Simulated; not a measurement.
**C3H3FO: single points with varied inputs**

How do the results and run time of C3H3FO respond when the settings are drawn wide?

The runs use an electronic-structure code, Gaussian basis; the settings change from run to run.

## Step 1: The molecule

An earlier PBE0-D4 in a triple-zeta def2 set relaxation fixed the geometry.

SMILES `OC1(F)C=C1`, 8 atoms, charge 0, spin multiplicity 1.

Atoms are counted from 1 here; the program's logs count them from 0.

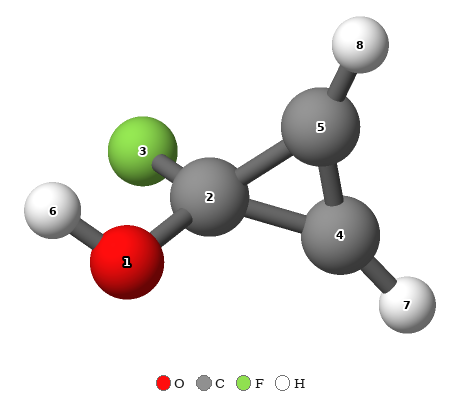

The structure; oxygen red, carbon grey, fluorine green, hydrogen white; atoms are numbered from 1 in the order of the file.

## Step 2: RPA/def2-SVPD

Options: atoms shaken by 0.15 Å, density fitting with cc-pVTZ-jkfit, correlated electrons set to all.

File in.yaml:

```yaml
crystal:
  periodic: [false, false, false]
  atoms:
    - {symbol: O, position_ang: [1.032174, 0.361210, 1.358711]}
    - {symbol: C, position_ang: [-0.044748, 0.155074, 0.509530]}
    - {symbol: F, position_ang: [-1.383793, 0.065500, 1.061616]}
    - {symbol: C, position_ang: [0.478311, -1.009352, -0.577464]}
    - {symbol: C, position_ang: [-0.323350, 0.332236, -0.888987]}
    - {symbol: H, position_ang: [0.507610, 1.482963, 1.554627]}
    - {symbol: H, position_ang: [0.683368, -2.219598, -0.742243]}
    - {symbol: H, position_ang: [-0.153235, 0.864787, -1.958171]}
basis:
  gaussian: {orbitals: def2-SVPD, fitting: {mean_field: cc-pVTZ-jkfit}}
hamiltonian: {xc: {name: HF}}
correlation: {method: rpa, electrons: all}
```

The run is started by

```bash
$ dft run in.yaml --threads 2 --pin off --events-out ev --progress --plain --max-ram 4352MiB
```

What it wrote:

```text
Functional definition: HF
  name "HF"
  cite "Fock, Z. Phys. 61, 126 (1930) doi:10.1007/BF01340294"
  parent pbe
  exchange = exact_x
  correlation = 0
485 factors; integrals over basis functions are off by at most 2.7e-1 eV
mean field evaluation 1: about -7863.2736 eV, gradient 3.8e1 eV
mean field evaluation 2: about -7865.6571 eV, gradient 2.5e1 eV
mean field evaluation 4: about -7866.7702 eV, gradient 2.5e0 eV
mean field evaluation 8: about -7866.7909 eV, gradient 5.3e-4 eV
mean field -7866.79089952 eV, -289.0992332551 hartree, gradient 2.1e-6 eV, S^2 0.000000; 0 other end points of the search recorded, 0 dependent functions left out; unrestricted orbitals would lower it
reference -7866.79089952 eV, -289.0992332551 hartree; 19, 19 occupied and 111, 111 virtual orbitals, 485 factors
Total energy: -7891.85796495 eV, -290.0204309186 hartree
```

Wall time 0.75 s (2 threads of Arm Neoverse V2, shared host).

## Step 3: wB97/def2-mTZVPP

Options: multiplicity 3, atoms shaken by 0.15 Å.

File in.yaml:

```yaml
crystal:
  periodic: [false, false, false]
  atoms:
    - {symbol: O, position_ang: [0.846114, 0.403705, 1.307534]}
    - {symbol: C, position_ang: [0.035227, 0.055520, 0.482518]}
    - {symbol: F, position_ang: [-1.582751, 0.085480, 1.038160]}
    - {symbol: C, position_ang: [-0.093693, -0.916044, -0.781199]}
    - {symbol: C, position_ang: [-0.005715, 0.319820, -0.762367]}
    - {symbol: H, position_ang: [0.669262, 1.447485, 1.770904]}
    - {symbol: H, position_ang: [0.409662, -1.668152, -0.814892]}
    - {symbol: H, position_ang: [-0.411226, 0.746246, -1.864976]}
basis:
  gaussian: {orbitals: def2-mTZVPP}
magnetization: {spin_polarized: true, initial_magnetization: 2}
hamiltonian: {xc: {name: wB97}}
output: {forces: true}
```

Same command.

What it wrote, shortened:

```text
Functional definition: wB97
  name "wB97"
  cite "Chai & Head-Gordon, J. Chem. Phys. 128, 084106 (2008) doi:10.1063/1.2834918"
  cite "Becke, J. Chem. Phys. 107, 8554 (1997) doi:10.1063/1.475007"
[...]
  # The coefficients of nought are those of the uniform gas.
[...]
      + integral(e_c_pw_opposite_spin*poly(b97_u_opposite, 1, cos1, cos2, cos3, cos4))
1029 factors; their error is unknown
342 factors; integrals over basis functions are off by at most 2.4e-5 eV
[...]
mean field -7913.25475295 eV, -290.8067483743 hartree, gradient 5.1e-5 eV, S^2 2.010482; 2 other end points of the search recorded, 0 dependent functions left out
[...]
reference -7913.25474733 eV, -290.8067481677 hartree; 20, 18 occupied and 100, 102 virtual orbitals, 1029 factors
Total energy: -7913.25474733 eV, -290.8067481677 hartree
Atom 0 at     0.846114     0.403705     1.307534 Å, force     3.347390     4.712649     7.758797 eV/Å
Atom 1 at     0.035227     0.055520     0.482518 Å, force    -6.888871     1.306072     2.148252 eV/Å
Atom 2 at    -1.582751     0.085480     1.038160 Å, force     2.721314    -0.150109     0.235473 eV/Å
Atom 3 at    -0.093693    -0.916044    -0.781199 Å, force    -6.927210    -2.230965    -0.237771 eV/Å
Atom 4 at    -0.005715     0.319820    -0.762367 Å, force     0.351469     9.496631   -11.527100 eV/Å
Atom 5 at     0.669262     1.447485     1.770904 Å, force     0.393430    -4.401701    -1.860666 eV/Å
Atom 6 at     0.409662    -1.668152    -0.814892 Å, force     6.549045    -9.049175    -0.173586 eV/Å
Atom 7 at    -0.411226     0.746246    -1.864976 Å, force     0.453433     0.316597     3.656601 eV/Å
Dipole moment:     0.662157     0.350463    -0.134187 e Å
```

It took 16 s on 2 threads of Arm Neoverse V2, shared host; peak memory 0.38 GiB.

Largest force 14.939 eV/Å, dipole 3.66 D, ⟨S²⟩ 2.010.

## Step 4: HSE06/cc-pVDZ

Options: atoms shaken by 0.08 Å, finite nuclei.

File in.yaml:

```yaml
crystal:
  periodic: [false, false, false]
  atoms:
    - {symbol: O, position_ang: [0.905727, 0.442837, 1.147730]}
    - {symbol: C, position_ang: [-0.163910, 0.139827, 0.445768]}
    - {symbol: F, position_ang: [-1.305034, -0.038131, 1.070840]}
    - {symbol: C, position_ang: [0.265338, -0.951267, -0.770776]}
    - {symbol: C, position_ang: [-0.327923, 0.203186, -1.038709]}
    - {symbol: H, position_ang: [0.537132, 1.399365, 1.704794]}
    - {symbol: H, position_ang: [0.491941, -2.059164, -0.845892]}
    - {symbol: H, position_ang: [-0.390865, 0.794028, -2.023917]}
basis:
  gaussian: {orbitals: cc-pVDZ, nuclear_model: gaussian}
hamiltonian: {xc: {name: HSE06}}
output: {forces: true}
```

The command is unchanged.

What it wrote, shortened:

```text
Functional definition: HSE06
  name "HSE06"
  cite "Heyd, Scuseria & Ernzerhof, J. Chem. Phys. 118, 8207 (2003) doi:10.1063/1.1564060"
  cite "Krukau, Vydrov, Izmaylov & Scuseria, J. Chem. Phys. 125, 224106 (2006) doi:10.1063/1.2404663"
  cite "Heyd & Scuseria, J. Chem. Phys. 120, 7274 (2004) doi:10.1063/1.1668634"
  cite "Ernzerhof & Perdew, J. Chem. Phys. 109, 3313 (1998) doi:10.1063/1.476928"
  cite "Perdew, Burke & Ernzerhof, Phys. Rev. Lett. 77, 3865 (1996) doi:10.1103/PhysRevLett.77.3865"
  parent pbe
[...]
  # The whole range is PBE's own exchange, as in plane waves. The composition of these papers is wPBEh.
[...]
782 factors; integrals over basis functions are off by at most 1.1e-3 eV
76 factors; integrals over basis functions are off by at most 3.2e-7 eV
[...]
mean field -7910.79381189 eV, -290.7163104585 hartree, gradient 4.9e-5 eV, S^2 0.000000; 0 other end points of the search recorded, 0 dependent functions left out
[...]
reference -7910.79383797 eV, -290.7163114168 hartree; 19, 19 occupied and 66, 66 virtual orbitals, 782 factors
Total energy: -7910.79383797 eV, -290.7163114168 hartree
Atom 0 at     0.905727     0.442837     1.147730 Å, force    -1.309054     5.436661     3.903200 eV/Å
Atom 1 at    -0.163910     0.139827     0.445768 Å, force     1.126706    -3.833584    -6.030759 eV/Å
Atom 2 at    -1.305034    -0.038131     1.070840 Å, force    -1.294791     0.028571     1.856877 eV/Å
Atom 3 at     0.265338    -0.951267    -0.770776 Å, force    -1.864254    -0.048667     2.976302 eV/Å
Atom 4 at    -0.327923     0.203186    -1.038709 Å, force     1.881375     0.745844    -1.926970 eV/Å
Atom 5 at     0.537132     1.399365     1.704794 Å, force     2.027105    -3.705151    -1.998557 eV/Å
Atom 6 at     0.491941    -2.059164    -0.845892 Å, force    -0.015850     1.682011    -0.329501 eV/Å
Atom 7 at    -0.390865     0.794028    -2.023917 Å, force    -0.551237    -0.305684     1.549408 eV/Å
Dipole moment:     0.030636     0.184145    -0.041725 e Å
```

Run time: 1.4 s. Hardware: 2 threads of Arm Neoverse V2, shared host.

Largest force 7.234 eV/Å, dipole 0.92 D.

## Step 5: r2SCAN0/ANO-RCC-VTZP

Options: atoms shaken by 0.08 Å.

File in.yaml:

```yaml
crystal:
  periodic: [false, false, false]
  atoms:
    - {symbol: O, position_ang: [0.885563, 0.497747, 1.143461]}
    - {symbol: C, position_ang: [-0.142346, 0.053831, 0.420812]}
    - {symbol: F, position_ang: [-1.261430, -0.098699, 1.181224]}
    - {symbol: C, position_ang: [0.213984, -0.982352, -0.593398]}
    - {symbol: C, position_ang: [-0.116741, 0.246328, -1.107042]}
    - {symbol: H, position_ang: [0.531047, 1.254367, 1.664911]}
    - {symbol: H, position_ang: [0.447054, -2.039864, -0.807798]}
    - {symbol: H, position_ang: [-0.342444, 0.837100, -1.788226]}
basis:
  gaussian: {orbitals: ANO-RCC-VTZP}
hamiltonian: {xc: {name: r2SCAN0}}
output: {forces: true}
```

Same command.

What it wrote, shortened:

```text
Functional definition: r2SCAN0
  name "r2SCAN0"
  cite "Bursch, Neugebauer, Ehlert & Grimme, J. Chem. Phys. 156, 134105 (2022) doi:10.1063/5.0086040"
  cite "Furness, Kaplan, Ning, Perdew & Sun, J. Phys. Chem. Lett. 11, 8208 (2020) doi:10.1021/acs.jpclett.0c02405"
  cite "Furness, Kaplan, Ning, Perdew & Sun, J. Phys. Chem. Lett. 11, 9248 (2020) doi:10.1021/acs.jpclett.0c03077"
  parent r2scan
[...]
1263 factors; their error is unknown
[...]
mean field -7923.68187123 eV, -291.1899379034 hartree, gradient 5.3e-5 eV, S^2 0.000000; 0 other end points of the search recorded, 0 dependent functions left out
[...]
reference -7923.68188629 eV, -291.1899384566 hartree; 19, 19 occupied and 173, 173 virtual orbitals, 1263 factors
Total energy: -7923.68188629 eV, -291.1899384566 hartree
Relativity: scalar
Atom 0 at     0.885563     0.497747     1.143461 Å, force    -0.122075     2.069845     2.317388 eV/Å
Atom 1 at    -0.142346     0.053831     0.420812 Å, force     0.876076    -2.339496    -3.900546 eV/Å
Atom 2 at    -1.261430    -0.098699     1.181224 Å, force    -0.064557     0.424971    -0.335500 eV/Å
Atom 3 at     0.213984    -0.982352    -0.593398 Å, force    -1.495012     3.127734    -1.027858 eV/Å
Atom 4 at    -0.116741     0.246328    -1.107042 Å, force     1.773498    -8.451383     9.570224 eV/Å
Atom 5 at     0.531047     1.254367     1.664911 Å, force     0.835045    -0.852925    -0.489407 eV/Å
Atom 6 at     0.447054    -2.039864    -0.807798 Å, force    -0.047167     1.014817     0.140062 eV/Å
Atom 7 at    -0.342444     0.837100    -1.788226 Å, force    -1.755808     5.006438    -6.274362 eV/Å
Dipole moment:     0.010850     0.151142    -0.235247 e Å
```

It took 10 s on 2 threads of Arm Neoverse V2, shared host; peak memory 0.56 GiB.

Largest force 12.890 eV/Å, dipole 1.34 D.

## Step 6: B3LYP5/def2-TZVPD

Set apart from the defaults: atoms shaken by 0.03 Å.

File in.yaml:

```yaml
crystal:
  periodic: [false, false, false]
  atoms:
    - {symbol: O, position_ang: [0.925573, 0.536947, 1.190640]}
    - {symbol: C, position_ang: [-0.119268, 0.033864, 0.345598]}
    - {symbol: F, position_ang: [-1.335574, -0.032014, 1.145752]}
    - {symbol: C, position_ang: [0.120410, -0.982335, -0.616289]}
    - {symbol: C, position_ang: [-0.178364, 0.192670, -1.071976]}
    - {symbol: H, position_ang: [0.519028, 1.324462, 1.681023]}
    - {symbol: H, position_ang: [0.459669, -2.007827, -0.781061]}
    - {symbol: H, position_ang: [-0.363860, 0.846081, -1.947985]}
basis:
  gaussian: {orbitals: def2-TZVPD}
hamiltonian: {xc: {name: B3LYP5}}
output: {forces: true}
```

Launched as before.

What it wrote, shortened:

```text
Functional definition: B3LYP5
  name "B3LYP5"
  cite "Stephens, Devlin, Chabalowski & Frisch, J. Phys. Chem. 98, 11623 (1994) doi:10.1021/j100096a001"
  cite "Becke, Phys. Rev. A 38, 3098 (1988) doi:10.1103/PhysRevA.38.3098"
  cite "Lee, Yang & Parr, Phys. Rev. B 37, 785 (1988) doi:10.1103/PhysRevB.37.785"
  cite "Vosko, Wilk & Nusair, Can. J. Phys. 58, 1200 (1980) doi:10.1139/p80-159"
[...]
1056 factors; their error is unknown
[...]
mean field -7920.42522885 eV, -291.0702585033 hartree, gradient 2.6e-5 eV, S^2 0.000000; 0 other end points of the search recorded, 0 dependent functions left out
[...]
reference -7920.42549501 eV, -291.0702682844 hartree; 19, 19 occupied and 199, 199 virtual orbitals, 1056 factors
Total energy: -7920.42549501 eV, -291.0702682844 hartree
Atom 0 at     0.925573     0.536947     1.190640 Å, force    -2.100917     1.150153     0.146675 eV/Å
Atom 1 at    -0.119268     0.033864     0.345598 Å, force     0.170105     0.372736     2.373291 eV/Å
Atom 2 at    -1.335574    -0.032014     1.145752 Å, force     1.094737     0.274890    -0.776238 eV/Å
Atom 3 at     0.120410    -0.982335    -0.616289 Å, force     0.770259    -1.669436    -0.030719 eV/Å
Atom 4 at    -0.178364     0.192670    -1.071976 Å, force    -0.748757     1.464045    -1.626799 eV/Å
Atom 5 at     0.519028     1.324462     1.681023 Å, force     0.879347    -1.508497    -0.870868 eV/Å
Atom 6 at     0.459669    -2.007827    -0.781061 Å, force    -0.277831     0.493116    -0.022595 eV/Å
Atom 7 at    -0.363860     0.846081    -1.947985 Å, force     0.213058    -0.577007     0.807254 eV/Å
Dipole moment:     0.081853     0.084886    -0.448935 e Å
```

Run time: 4.2 s. Hardware: 2 threads of Arm Neoverse V2, shared host; peak memory 0.47 GiB.

Largest force 2.408 eV/Å, dipole 2.23 D.

(Part 1 of 2 ends here.)
